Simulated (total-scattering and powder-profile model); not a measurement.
# CsCoO₂: the same powder, randomly packed and textured

CsCoO₂ (space group Cmce, No. 64), a = 6.055 Å, b = 12.324 Å and c = 8.199 Å (computed by DFT). The lines were simulated for Cu Kα₁ and Kα₂ radiation, once for crystallites that point in all directions alike and once for a sample with a preferred orientation. Lines that stand closer than their width are drawn as one, and each pattern is scaled to its own strongest.

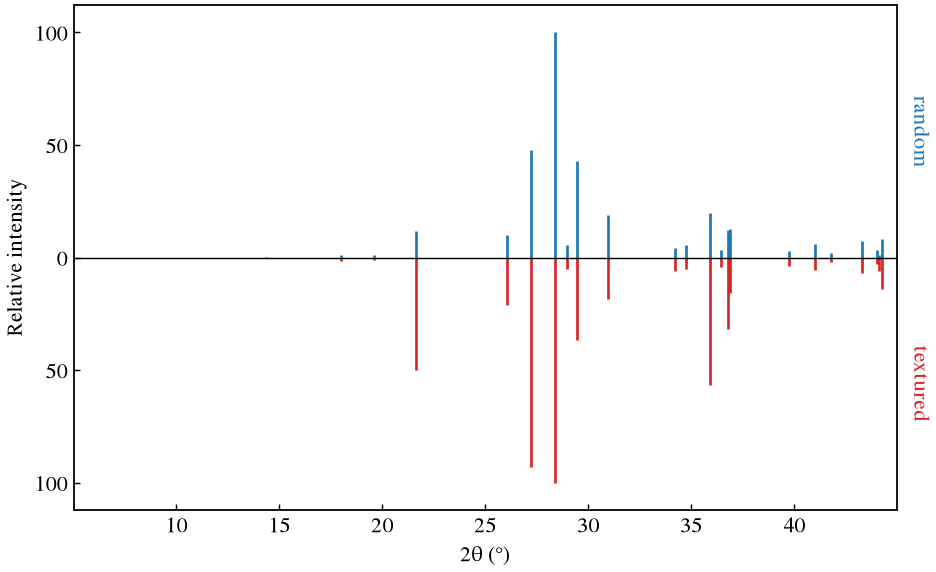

(112) at 27.2° changes most, from 48 % to 93 % of the strongest peak. The texture follows the March–Dollase function with parameter 0.7, under 1: crystallites lie mostly with (001) planes parallel to the sample's surface, as plates do, and reflections of planes near to them gain. Whether CsCoO₂ takes this structure at room conditions isn't tested here.
